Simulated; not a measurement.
**Molecular dynamics of C2H10B2 (part 1 of 2)**

- system: C2H10B2 (diborane 1,1-di Me)
- method: RKS BLYP-d4/6-31G*

The geometry comes from this level: PBE0-D4/def2-SVP. Figures and captions count atoms from 1; the log counts them from 0 in places.

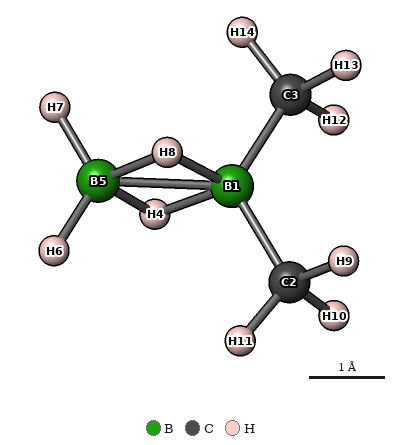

Fig. 1: The structure as given in the input (ball-and-stick view, seen at a tilt; atoms are numbered from 1 in the order of the input). Bond lengths as drawn: B–B 1.79 Å, B–C 1.58 Å, B–H 1.21 to 1.37 Å and C–H 1.10 Å.

Input:
```yaml
crystal:
  periodic: [false, false, false]
  atoms:
    - {symbol: B, position_ang: [0.019768, -0.014021, 0.059266]}
    - {symbol: C, position_ang: [-0.848722, 0.450486, 1.297169]}
    - {symbol: C, position_ang: [1.369031, -0.815402, 0.258576]}
    - {symbol: H, position_ang: [-0.775432, -0.661209, -0.852702]}
    - {symbol: B, position_ang: [-0.534756, 0.374928, -1.598795]}
    - {symbol: H, position_ang: [-1.564601, 0.984948, -1.744303]}
    - {symbol: H, position_ang: [0.132209, 0.019482, -2.538316]}
    - {symbol: H, position_ang: [0.226839, 1.045660, -0.787503]}
    - {symbol: H, position_ang: [-0.250299, 1.103685, 1.954305]}
    - {symbol: H, position_ang: [-1.130697, -0.421414, 1.910895]}
    - {symbol: H, position_ang: [-1.767793, 0.989442, 1.025996]}
    - {symbol: H, position_ang: [1.174730, -1.750730, 0.809926]}
    - {symbol: H, position_ang: [2.066539, -0.233474, 0.884067]}
    - {symbol: H, position_ang: [1.883194, -1.072381, -0.678600]}
basis:
  gaussian: {orbitals: "6-31G*"}
hamiltonian: {xc: {name: BLYP}, dispersion: d4}
md: {timestep: 2 fs, n_steps: 15, ensemble: nve, temperature: 1500, initial_velocities: maxwell_boltzmann, seed: 361}
scf: {omitted_lower_state_checks: [starts]}
```

Hardware: 4 threads of Arm Neoverse V2, 23 GiB of memory available, shared host.

Command:
```bash
dft run in.yaml --threads 4 --pin off --events-out ev --progress --plain --max-ram 3916MiB
```

Log:
```
Functional definition: BLYP
  name "BLYP"
  cite "Becke, Phys. Rev. A 38, 3098 (1988) doi:10.1103/PhysRevA.38.3098"
  cite "Lee, Yang & Parr, Phys. Rev. B 37, 785 (1988) doi:10.1103/PhysRevB.37.785"
  parameter beta = 0.0042
  parameter a = 0.04918
  parameter b = 0.132
  parameter c = 0.2533
  parameter d = 0.349
  exchange = b88_x(beta = beta)
  correlation = lyp_c(a = a, b = b, c = c, d = d)
these checks for a lower state are left out or cut short: starts
1072 factors; their error is unknown
mean field evaluation 1: about -3575.9918 eV, gradient 6.7e1 eV
mean field evaluation 2: about -3566.0643 eV, gradient 8.6e1 eV
mean field evaluation 4: about -3586.9105 eV, gradient 4.2e0 eV
mean field evaluation 8: about -3586.9736 eV, gradient 8.7e-2 eV
mean field evaluation 16: about -3586.9009 eV, gradient 6.6e-5 eV
mean field -3586.90088701 eV, -131.8161763090 hartree, gradient 6.6e-5 eV, S^2 0.000000; 0 other end points of the search recorded, 0 dependent functions left out
the calculation of the forces begins
reference -3586.90117960 eV, -131.8161870614 hartree; 16, 16 occupied and 64, 64 virtual orbitals, 1072 factors
md step     0: t =     0.00 fs  T =  1500.0 K  F+E_penalty+E_count = -3587.39709440 eV  E_kin = 2.326680 eV  conserved = -3585.07041442 eV  (24 SCF iters)
these checks for a lower state are left out or cut short: starts, cluster_reference, orbital_swaps, neighbouring_geometries, increment
1072 factors; their error is unknown
mean field -3585.76996217 eV, -131.7746155877 hartree, gradient 2.0e-5 eV, S^2 0.000000; 0 other end points of the search recorded, 0 dependent functions left out
[... from here on the field's lines of each further geometry are left out, up to the last ...]
md step     1: t =     2.00 fs  T =   987.1 K  F+E_penalty+E_count = -3586.26587602 eV  E_kin = 1.531095 eV  conserved = -3584.73478129 eV  (27 SCF iters, 11 dispersion substeps)
md step     2: t =     4.00 fs  T =   767.7 K  F+E_penalty+E_count = -3586.08618363 eV  E_kin = 1.190820 eV  conserved = -3584.89536371 eV  (28 SCF iters, 11 dispersion substeps)
md step     3: t =     6.00 fs  T =   628.7 K  F+E_penalty+E_count = -3585.84580447 eV  E_kin = 0.975213 eV  conserved = -3584.87059099 eV  (28 SCF iters, 11 dispersion substeps)
md step     4: t =     8.00 fs  T =   503.7 K  F+E_penalty+E_count = -3585.58644727 eV  E_kin = 0.781308 eV  conserved = -3584.80513927 eV  (28 SCF iters, 11 dispersion substeps)
md step     5: t =    10.00 fs  T =   836.0 K  F+E_penalty+E_count = -3586.24508308 eV  E_kin = 1.296716 eV  conserved = -3584.94836752 eV  (28 SCF iters, 11 dispersion substeps)
md step     6: t =    12.00 fs  T =   933.7 K  F+E_penalty+E_count = -3586.38256630 eV  E_kin = 1.448239 eV  conserved = -3584.93432708 eV  (26 SCF iters, 11 dispersion substeps)
md step     7: t =    14.00 fs  T =   745.5 K  F+E_penalty+E_count = -3585.99144559 eV  E_kin = 1.156308 eV  conserved = -3584.83513755 eV  (28 SCF iters, 11 dispersion substeps)
md step     8: t =    16.00 fs  T =   698.5 K  F+E_penalty+E_count = -3585.96156141 eV  E_kin = 1.083511 eV  conserved = -3584.87805068 eV  (28 SCF iters, 11 dispersion substeps)
md step     9: t =    18.00 fs  T =   546.4 K  F+E_penalty+E_count = -3585.69120275 eV  E_kin = 0.847561 eV  conserved = -3584.84364131 eV  (28 SCF iters, 11 dispersion substeps)
md step    10: t =    20.00 fs  T =   711.3 K  F+E_penalty+E_count = -3585.93433102 eV  E_kin = 1.103253 eV  conserved = -3584.83107821 eV  (28 SCF iters, 11 dispersion substeps)
md step    11: t =    22.00 fs  T =   965.9 K  F+E_penalty+E_count = -3586.41491252 eV  E_kin = 1.498295 eV  conserved = -3584.91661726 eV  (28 SCF iters, 11 dispersion substeps)
md step    12: t =    24.00 fs  T =   753.4 K  F+E_penalty+E_count = -3585.95212130 eV  E_kin = 1.168638 eV  conserved = -3584.78348378 eV  (27 SCF iters, 11 dispersion substeps)
md step    13: t =    26.00 fs  T =   720.0 K  F+E_penalty+E_count = -3586.03624799 eV  E_kin = 1.116751 eV  conserved = -3584.91949736 eV  (28 SCF iters, 11 dispersion substeps)
md step    14: t =    28.00 fs  T =   516.9 K  F+E_penalty+E_count = -3585.67733668 eV  E_kin = 0.801814 eV  conserved = -3584.87552278 eV  (28 SCF iters, 11 dispersion substeps)
the calculation of the forces begins
reference -3584.94677273 eV, -131.7443639336 hartree; 16, 16 occupied and 64, 64 virtual orbitals, 1072 factors
these checks for a lower state are left out or cut short: starts
1072 factors; their error is unknown
mean field -3584.94646339 eV, -131.7443525655 hartree, gradient 1.8e-5 eV, S^2 0.000000; 0 other end points of the search recorded, 0 dependent functions left out
the calculation of the forces begins
reference -3584.94677273 eV, -131.7443639336 hartree; 16, 16 occupied and 64, 64 virtual orbitals, 1072 factors
md step    15: t =    30.00 fs  T =   420.8 K  F+E_penalty+E_count = -3585.43024704 eV  E_kin = 0.652780 eV  conserved = -3584.77746733 eV  (12 SCF iters, 11 dispersion substeps)
```

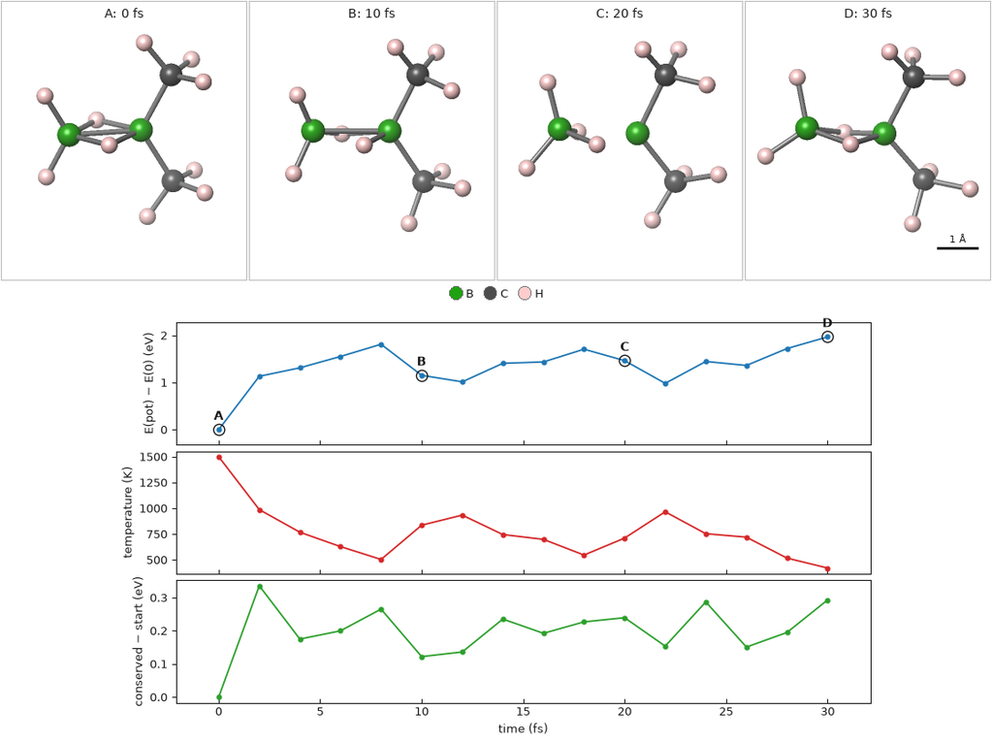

Fig. 2: Frames of the molecular dynamics (ball-and-stick, seen at a tilt) above the curves, on which the letters mark them. The trajectory kept here has 16 frames over 30 fs. The temperature starts at 1500 K, ranges from 421 to 1500 K and averages 667 K over the second half. The potential energy ends 1.967 eV above its first value. The conserved quantity stays within 0.34 eV. After an unweighted best fit of the last frame on the first, the root-mean-square displacement is 0.43 Å, and H6 has moved furthest (0.78 Å).

```
Total energy: -3585.43055638 eV, -131.7621426548 hartree
Atom 0 at    -0.089042     0.032165     0.089185 Å, force     2.726005     0.854783     1.167463 eV/Å
Atom 1 at    -0.782979     0.403855     1.453403 Å, force     1.891176     6.952709     1.467830 eV/Å
Atom 2 at     1.334167    -0.730810     0.243735 Å, force    -0.241766    -0.228564     0.294368 eV/Å
Atom 3 at    -0.898699    -0.400796    -0.683111 Å, force    -1.810429    -1.463489    -1.418057 eV/Å
Atom 4 at    -0.475866     0.318733    -1.791017 Å, force     0.531468    -1.602411     0.159086 eV/Å
Atom 5 at    -1.383308     0.782435    -2.494397 Å, force     0.390056     0.087165     1.228424 eV/Å
Atom 6 at     0.238948    -0.540702    -2.405978 Å, force    -0.415239     1.312586     0.812879 eV/Å
Atom 7 at     0.118356     0.989112    -0.816408 Å, force     0.337001     1.314797    -1.087314 eV/Å
Atom 8 at    -0.185364     0.831767     2.471969 Å, force    -0.266132    -1.732439    -2.614092 eV/Å
Atom 9 at    -1.258821    -0.429673     1.730260 Å, force    -2.625210    -3.361623     1.604075 eV/Å
Atom 10 at    -1.429870     1.363204     1.475647 Å, force    -0.237630    -1.641485    -0.699234 eV/Å
Atom 11 at     1.009864    -1.785796     0.260610 Å, force     0.442855    -0.358051     0.422039 eV/Å
Atom 12 at     2.001706    -0.495476     1.146044 Å, force    -1.147474    -0.205841    -0.855851 eV/Å
Atom 13 at     1.949286    -0.655052    -0.645093 Å, force     0.425319     0.071863    -0.481615 eV/Å
Dipole moment:    -0.070312     0.013164     0.085712 e Å
Checks for a lower state left out: starts
```

Trajectory as extended XYZ (Å, eV, eV/Å), 15 of the 16 frames kept, from step=0 to step=15:
```
14
Properties=species:S:1:pos:R:3:forces:R:3 step=0 time_fs=0.0 energy=-3587.39709 temperature=1500.0
B     0.0198   -0.0140    0.0593   -0.0004   0.0005  -0.0017
C    -0.8487    0.4505    1.2972   -0.0409   0.0217   0.0841
C     1.3690   -0.8154    0.2586    0.0783  -0.0477   0.0279
H    -0.7754   -0.6612   -0.8527    0.0785   0.1520  -0.0171
B    -0.5348    0.3749   -1.5988   -0.1108   0.0776  -0.3315
H    -1.5646    0.9849   -1.7443    0.1255  -0.0738   0.0054
H     0.1322    0.0195   -2.5383   -0.0885   0.0476   0.1055
H     0.2268    1.0457   -0.7875   -0.0938  -0.1411  -0.0284
H    -0.2503    1.1037    1.9543    0.0202   0.0607   0.0689
H    -1.1307   -0.4214    1.9109   -0.0457  -0.0515   0.0645
H    -1.7678    0.9894    1.0260   -0.0808   0.0470   0.0062
H     1.1747   -1.7507    0.8099    0.0151  -0.0856   0.0364
H     2.0665   -0.2335    0.8841    0.0808   0.0269   0.0406
H     1.8832   -1.0724   -0.6786    0.0625  -0.0342  -0.0608
14
Properties=species:S:1:pos:R:3:forces:R:3 step=1 time_fs=2.0 energy=-3586.26588 temperature=987.1
B     0.0254   -0.0105    0.0597   -0.2140   0.7601   0.0844
C    -0.8495    0.4565    1.3047   -1.4001  -6.1310  -1.1878
C     1.3627   -0.8124    0.2562   -0.2764  -1.1838  -1.3267
H    -0.8340   -0.6392   -0.7584    0.1103   0.3779  -0.8014
B    -0.5484    0.3430   -1.6233    1.6506   0.7187  -0.3986
H    -1.4840    1.0835   -1.7759   -0.0940  -0.3266  -0.0264
H     0.2262    0.0386   -2.6086   -1.1229   0.1285   1.3667
H     0.2985    1.1077   -0.6763   -0.9213  -1.1204  -0.8214
H    -0.3620    1.0502    1.9046    3.8731   3.0570   3.8796
H    -1.1277   -0.5327    1.9731    0.2684   2.2230  -1.3716
H    -1.6614    1.0875    1.1656   -2.6261   0.6553  -1.0211
H     1.1877   -1.7705    0.7846    0.1401   0.0797  -0.0618
H     1.9851   -0.2125    0.8678    1.0883   0.7550   1.0706
H     1.9367   -1.0119   -0.6948   -0.4759   0.0067   0.6156
14
Properties=species:S:1:pos:R:3:forces:R:3 step=2 time_fs=4.0 energy=-3586.08618 temperature=767.7
B     0.0302   -0.0042    0.0604   -0.2984   1.1897   0.1137
C    -0.8547    0.4428    1.3083   -0.2903  -1.1349   2.4599
C     1.3555   -0.8132    0.2495    0.5061  -0.5977  -0.6667
H    -0.8884   -0.6031   -0.6945    0.0998   0.3891  -1.3279
B    -0.5562    0.3137   -1.6493    1.8776   1.3906  -0.1843
H    -1.4071    1.1696   -1.8085   -0.0767  -0.7175   0.0047
H     0.2774    0.0625   -2.6267   -1.4014  -0.1108   1.5752
H     0.3350    1.1270   -0.5963   -1.0515  -1.2262  -1.0444
H    -0.3253    1.1138    2.0035    1.3322  -0.5920   0.3454
H    -1.1145   -0.5587    1.9827    0.0971   2.4611  -1.4048
H    -1.6556    1.2107    1.2661   -0.9321  -1.1383  -1.0001
H     1.2060   -1.7873    0.7569    0.2055   0.1481  -0.0430
H     1.9452   -0.1627    0.8925    0.5196   0.0384   0.5573
H     1.9719   -0.9513   -0.6875   -0.5876  -0.0996   0.6150
14
Properties=species:S:1:pos:R:3:forces:R:3 step=3 time_fs=6.0 energy=-3585.84580 temperature=628.7
B     0.0340    0.0063    0.0616   -0.4907   1.0075   0.2683
C    -0.8609    0.4255    1.3199    0.3607   3.0317   3.1753
C     1.3499   -0.8160    0.2407    0.9470   0.5978   0.8688
H    -0.9391   -0.5524   -0.6812    0.1445   0.2426  -1.4138
B    -0.5573    0.2893   -1.6761    1.3055   2.0897   0.6269
H    -1.3332    1.2284   -1.8409   -0.1262  -0.9604   0.0254
H     0.2751    0.0822   -2.5848   -0.8804  -0.5046   0.8941
H     0.3317    1.0997   -0.5559   -0.8718  -0.7333  -1.2502
H    -0.2377    1.1548    2.1157   -0.3096  -2.0941  -1.5972
H    -1.0975   -0.4904    1.9385   -0.4071   0.9063  -0.2910
H    -1.6855    1.2903    1.3283    0.5962  -2.4029  -0.9309
H     1.2321   -1.7984    0.7276    0.1780   0.0533   0.0682
H     1.9253   -0.1113    0.9386   -0.2715  -0.9945  -0.3716
H     1.9847   -0.8944   -0.6565   -0.1746  -0.2391  -0.0724
```

Timing: the run behind this (14 atoms in its input) took 11 s on 4 threads of Arm Neoverse V2. The machine was shared, so the time is rough. The program was a development build.
